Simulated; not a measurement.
**Single-point calculation, with input and output: TaN**

The run: single-point calculation of TaN (4 atoms in the cell). Method and program: DFT PBE, scalar-relativistic, plane waves, PAW, spin-polarised.

The structure derives from an entry of the Crystallography Open Database. It belongs to a series of runs on one base structure; here: the base's level on the hybrids' mesh. Figures and captions count atoms from 1; the log counts them from 0 in places.

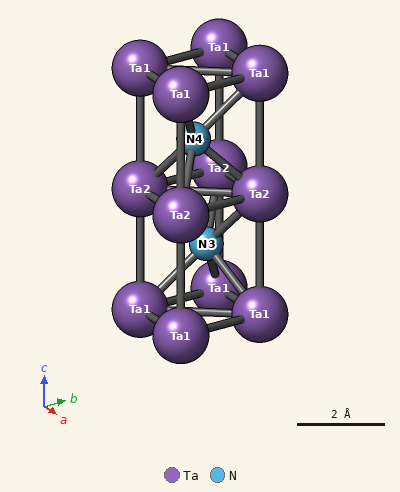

**Figure 1.** The structure as given in the input (ball-and-stick view of the cell of the calculation, seen slightly off an axis; atoms are numbered from 1 in the order of the input). An atom can appear more than once, as a periodic image.

Input:
```yaml
crystal:
  lattice:
    - [2.8205369062, 0.0, 0.0]
    - [-1.4102684531, 2.4426566131, 0.0]
    - [0.0, 0.0, 5.7432190611]
  atoms:
    - { symbol: Ta, position: [0.0, 0.0, 0.0], spin: 0.05 }
    - { symbol: Ta, position: [0.0, 0.0, 0.5], spin: 0.05 }
    - { symbol: "N", position: [0.3333333333, 0.6666666667, 0.25] }
    - { symbol: "N", position: [0.6666666667, 0.3333333333, 0.75] }
basis:
  ecutwfc: 420
  ecutrho_ratio: 4
kpoints:
  mp_grid: { grid: [8, 8, 4] }
hamiltonian:
  xc: pbe
scf:
  occupations: { method: gaussian, width: 0.05 }
  lower_state_search: "off"
output:
  forces: true
  stress: true
  eigenvalues: true
  populations: true
  write_density: true
  write_potential: true
  elf: true
  volumetric_format: npy
magnetization:
  spin_polarized: true
checkpoint:
  read: start.run
  write: ck
  compress: false
  write_wavefunctions: false
  write_every: 100000
```

Run as:
```bash
dft run input.yaml --threads 4 --pin off --max-ram 8192MiB --backend cpu --events-out ev --progress --plain --runs-dir out
```

Log:
```
Engine: dft, aarch64-unknown-linux-gnu
Pseudopotentials: kind: paw
Pseudopotential: Ta, paw, valence charge 13, recommended cutoff 420 eV (normal), Ta.paw
Pseudopotential: N, paw, valence charge 5, recommended cutoff 420 eV (normal), N.paw
Functional definition: PBE
  parameter kappa = 0.804
  parameter beta = 0.06672455060314922
  exchange = pbe_x(kappa = kappa, mu = beta*pi^2/3)
  correlation = pbe_c(beta = beta)
Crystal: 4 atoms, lattice volume = 39.568 Å³
Basis set: ecut = 420 eV, 787 PW (Γ), exchange–correlation on 40×40×80 points (8 copies of the dense FFT grid, shifted against one another)
Bands: 23, of which v1, the nominal top of the filled ones, is band 18 counted from 1 (17 counted from 0)
Symmetry: 24 space group operations
Space group: P63/mmc (ITA 194), of the structure as read, at distance tolerance 3.4e-5 Å
Magnetic group: BNS 194.263 (UNI 1493), of the structure as read, at distance tolerance 3.4e-5 Å
k-points: 30 of 256
Non-local potential: Ta, projectors of the file, l = 0: 3, l = 1: 2, l = 2: 2, l = 3: 1
Non-local potential: N, projectors of the file, l = 0: 2, l = 1: 2, l = 2: 1
PAW form: soft (Blöchl's): semilocal exchange-correlation on the pseudo side does not see the compensation charge
PAW one-centre angular grid: Ta, 590 points (default); XC on 64 Gauss nodes
PAW one-centre angular grid: N, 110 points (default); XC on 64 Gauss nodes
Initial density: read from a saved state, or passed on in memory by an earlier SCF of this step, an earlier step, the calling program or the single point that the run made first
Starting moments: Σ|m| = 0.1 μB on 2 of 4 sites; this step starts from the density that it was given
Initial wavefunctions: pseudopotential atomic-orbital guess
Functional: x = pbe(κ = 0.804, μ = 0.2195149727645171), c = pbe(β = 0.06672455060314922)
iter 1 solved again at ethr=8.97e-7 eV; its pass at ethr=3.10e-3 eV (dr2=3.23e-4 eV) is discarded
SCF iter   1: F=—  HF=-20635.734011 eV  |F-HF|=—  |Δ(HF+E_count)|=         —  Δρ=5.48e-4 (↑5.48e-4 ↓5.48e-4)  dr2=2.67e-4  dr2_m=9.02e-13  M=0.000 μB ∫|m|=0.000 μB  β_m=0.30  ethr=8.97e-7  ⟨swp⟩=2.5  Hψ=9424  notcnv=0
preconditioner: auto → none  [insulator: Δε(μ)=0.218 eV  Ē_g=10.565 eV  σ=0.050 eV  W_gap=0.59  n_scr=10 (ndim 8)  ℏωp=26.4 eV  f_vac=0.000  D(μ)=1.52/eV (n_scr^D=10)  ε∞_Penn≈7.2]
SCF iter   2: F=—  HF=-20635.733952 eV  |F-HF|=—  |Δ(HF+E_count)|=   5.92e-5  Δρ=3.39e-4 (↑3.39e-4 ↓3.39e-4)  dr2=5.79e-5  dr2_m=1.96e-13  M=0.000 μB ∫|m|=0.000 μB  β_m=0.37  ethr=7.40e-7  ⟨swp⟩=2.1  Hψ=1779  notcnv=0
SCF iter   3: F=—  HF=-20635.733938 eV  |F-HF|=—  |Δ(HF+E_count)|=   1.41e-5  Δρ=1.79e-4 (↑1.79e-4 ↓1.79e-4)  dr2=1.47e-5  dr2_m=1.96e-13  M=0.000 μB ∫|m|=0.000 μB  β_m=0.45  ethr=1.61e-7  ⟨swp⟩=2.4  Hψ=1927  notcnv=0
SCF iter   4: F=—  HF=-20635.733936 eV  |F-HF|=—  |Δ(HF+E_count)|=   1.70e-6  Δρ=3.51e-5 (↑3.51e-5 ↓3.51e-5)  dr2=5.98e-7  dr2_m=6.47e-14  M=0.000 μB ∫|m|=0.000 μB  β_m=0.61  ethr=4.09e-8  ⟨swp⟩=2.3  Hψ=2014  notcnv=0
SCF iter   5: F=-20635.733936 eV  HF=-20635.733936 eV  |F-HF|=1.42e-10  |Δ(HF+E_count)|=   3.42e-8  Δρ=1.91e-6 (↑1.91e-6 ↓1.91e-6)  dr2=2.53e-9  dr2_m=7.55e-14  M=0.000 μB ∫|m|=0.000 μB  ethr=2.78e-10  ⟨swp⟩=8.8  Hψ=8483  notcnv=0
the search or the solves at the SCF's close seem to have found levels that the self-consistency loop had missed (the run counts 2). By its estimate they hold under 1e-12 electrons; where the run keeps them, the occupations were computed again with them
WARN: the starting moments were not kept: the SCF closed with an absolute magnetisation of 3.3e-7 μB, where they sum to 0.1 μB in size (2 sites). That is at most 0.1 of that sum. Measured as dr2_m measures the in/out step, that magnetisation stands 1.1e-14 eV from none, at or under the dr2_threshold of 1.0e-7 eV: it is no larger than a step whose dr2_m would equal this threshold. The system may hold no moment; this SCF shows only that its start led to no more than that. This SCF took its magnetisation from a saved state (the deck's checkpoint.read, a session's seed or a resume), or from the single point or search that the run made first, and not from the starting moments. Where the run's atoms have moved since that state, how it is taken is a key of its own (checkpoint.density_extrapolation: follow_atoms, where typed, takes the whole of its magnetisation to them with its atoms, but for some exceptions; the density_extrapolation keyword of a session's seed is the same key). To be rid of a resumed run's state, run its deck in a fresh run directory. To be rid of the state of a single point that the run made first, give starting moments in the input or, where a deck that gives them still makes one, type scf.lower_state_search: off. To try another start, run it without that state.
SCF 1 converged in 5 iterations: F = -20635.733936 eV  dr2 = 2.53e-9
  greatest PAW one-centre occupation: 0.999 electrons in one spin orbital (limit 2), on the Ta atom at site 1 (counted from 0), in its partial waves of l = 0
SCF converged after 5 iterations
Magnetization: 0.0000 μB (18.0000 up, 18.0000 down)
Absolute magnetization: 0.0000 μB (∫|ρ↑−ρ↓|, with the PAW one-centre terms)
Spin contamination: 0.0000 ħ² per cell (⟨S²⟩ above its minimum at these occupations)
Per-site moments (μB) at R_I (Å): [(4.569370836130474e-8, 0.8955473615412783), (4.5693708364662915e-8, 0.8955473615412783), (8.178764165773747e-9, 0.8955473615412785), (8.178764138539198e-9, 0.8955473615412783)]
Free energy (F): -20635.733936 eV
Harris-Foulkes:  -20635.733936 eV  (|F-HF|=1.42e-10)
Internal energy: -20635.732037 eV  (E = F + TS)
E sigma→0 (E₀):  -20635.732986 eV
Entropy (-TS):   -0.001900 eV (-0.475 meV/atom)
Fermi energy:    22.161535 eV
--- Per-component energies (eV) ---
  E_band       = -34.254701
  E_kinetic    = 1013.998563
  E_local      = -1084.641373  (includes V_loc(G=0)·N_el)
  E_nonlocal   = 123.187065
  E_hartree    = 375.862043
  E_xc         = -564.032773
  E_vxc        = -570.265499  (∫ρ·V_xc dr)
  E_paw        = -17050.892167  (= ΣΔE_a)
  E_vpaw       = -268.258182  (= ΣTr[D̂ρ^β])
  E_aug_tail   = 0.000551  (compensation charges beyond the density's cutoff)
  E_ewald      = -3449.213945
  E_smearing   = -0.001900  (= −TS)
  E_closure    = 0.000000  (closes the sum)
  Σ components = -20635.733936   (vs F -20635.733936, Δ=0.00e0)
--- Forces (eV/Å), atoms counted from 1 ---
  atom   1  Ta     0.00000000     0.00000000    -0.00000000
  atom   2  Ta     0.00000000    -0.00000000     0.00000000
  atom   3  N     -0.00000000     0.00000000     0.00000000
  atom   4  N     -0.00000000    -0.00000000    -0.00000000
  max |Σ_I F_I| component: 1.11e-16 eV/Å
--- Stress (GPa, compression-positive) ---
       38.201526       0.000000      -0.000000
       -0.000000      38.201526      -0.000000
       -0.000000      -0.000000      40.856227
  P = ⅓ Tr σ = 39.0864 GPa (390.864 kbar)
--- Band table (eV; the first three rows and the last of 60) ---
  k-point 0 ↑: bands = ["-45.9991", "-45.9434", "-13.3990", "-12.3502", "-12.0013", "-12.0013", "-11.9168", "-11.9168", "3.9843", "6.8791", "12.4351", "16.9910", "16.9910", "17.4731", "18.5706", "20.1348", "20.1348", "21.9538", "21.9538", "22.8645", "22.8645", "24.7946", "26.4408"]
  k-point 1 ↑: bands = ["-45.9910", "-45.9516", "-13.2566", "-12.5164", "-11.9891", "-11.9891", "-11.9293", "-11.9293", "4.3393", "6.3302", "13.1435", "16.3774", "17.2645", "17.2645", "19.2216", "19.2216", "19.6141", "22.8236", "22.8236", "23.0513", "23.0513", "23.6040", "26.5982"]
  k-point 2 ↑: bands = ["-45.9713", "-45.9713", "-12.8982", "-12.8982", "-11.9593", "-11.9593", "-11.9593", "-11.9593", "5.2534", "5.2534", "14.6949", "14.6949", "18.0510", "18.0510", "18.0510", "18.0510", "21.4506", "21.4506", "23.3449", "23.3449", "23.3449", "23.3449", "27.0587"]
  k-point 29 ↓: bands = ["-45.8278", "-45.8278", "-13.1660", "-13.1660", "-12.7709", "-12.7709", "-12.5348", "-12.5348", "6.5889", "6.5889", "14.4645", "14.4645", "15.7292", "15.7292", "16.7168", "16.7168", "21.4802", "21.4802", "25.0696", "25.0696", "26.3121", "26.3121", "27.0789"]
--- Löwdin populations: 4 sites ---
  site symbol       q [e]    m [muB]
     0     Ta     12.2708     0.0000
     1     Ta     12.2708     0.0000
     2      N      5.6620     0.0000
     3      N      5.6620     0.0000
  spilling = 0.003732 (of n_electrons = 36.000000)
```

File populations.tsv:
```
# site	symbol	l	j	q_up	q_dn
# orbitals = lowdin
# n_electrons = 36.000000
# spilling = 0.003732
0	Ta	0_5S	-	0.968551	0.968551
0	Ta	0_6S	-	0.249533	0.249533
0	Ta	1_5P	-	2.989443	2.989443
0	Ta	2_5D	-	1.927873	1.927873
1	Ta	0_5S	-	0.968551	0.968551
1	Ta	0_6S	-	0.249533	0.249533
1	Ta	1_5P	-	2.989443	2.989443
1	Ta	2_5D	-	1.927873	1.927873
2	N	0_2S	-	0.727476	0.727476
2	N	1_2P	-	2.103539	2.103539
3	N	0_2S	-	0.727476	0.727476
3	N	1_2P	-	2.103539	2.103539
```

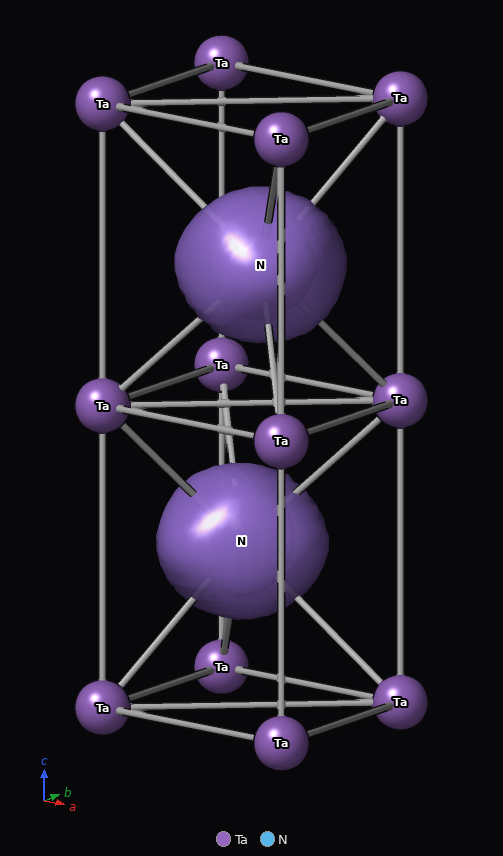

**Figure 2.** Isosurface of the ELF at 0.75 (purple), seen slightly off an axis. Only the valence region is drawn (cores and ρ < 0.01 e/Å³ removed). Sticks mark near contacts. The outline is the cell set on symmetry axes. Profiles from the grid: Ta–N (2.17 Å): the ELF is about 0.15 at the midpoint; no shared pair; the contact is polar. Ta–Ta (2.82 Å): the ELF is about 0.25 at the midpoint (no shared electron pair). Core electrons are frozen (PAW), so the fields are smoothed inside the atomic spheres.

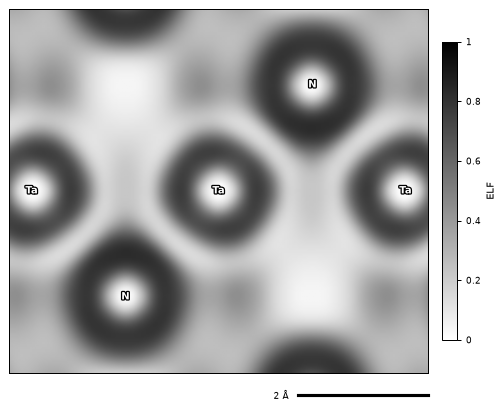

**Figure 3.** Electron localisation function on the (110) plane of the conventional cell. The section cuts through Ta and N sites. Ta–N (2.17 Å): the ELF is about 0.15 at the midpoint; a polar contact without a shared pair, in a metal. Ta–Ta (2.87 Å): the ELF is about 0.20 at the midpoint; no shared electron pair. The strong features right at Ta lie inside the PAW spheres (semicore, d or f shells) and say nothing about bonding.

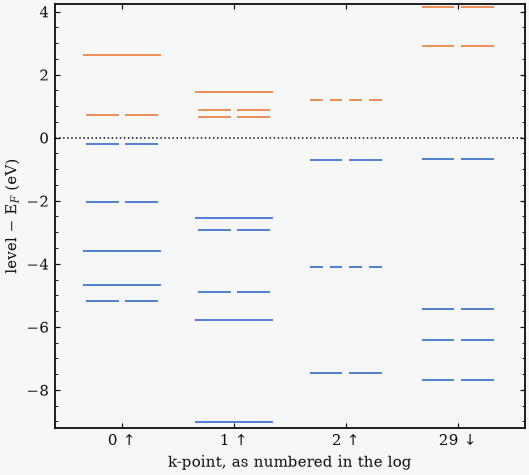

**Figure 4.** Kohn–Sham levels near the Fermi level (dotted) at the few k-points that the log prints; levels within 0.02 eV of each other stand side by side. The system is metallic on the full mesh.

Results in brief:

| quantity | value |
| --- | --- |
| outcome | converged |
| space group (tolerance 0.01 Å) | P6₃/mmc (194) |
| electrons treated | 36 |
| free energy | −20635.7339 eV |
| Fermi energy | 22.162 eV |
| gap on the k-point mesh | none (metallic) |
| net moment of the cell | 0.00 μB |
| integrated absolute moment | 0.00 μB |
| pressure | 39.09 GPa |
| largest force (length of the vector) | under 0.001 eV/Å |
| hardware | 4 threads of Arm Neoverse V1, 24 GiB of memory available, shared host |
| wall time | 1.3 s (CPU time 4.1 s) |
| peak memory | 0.33 GiB |

Warnings of the run: some starting moments were not kept; the state was not tested for a lower one. Spin–orbit coupling is left out, which matters for Ta. The cell is under a pressure of 39 GPa at this level, so it is not at its equilibrium volume.
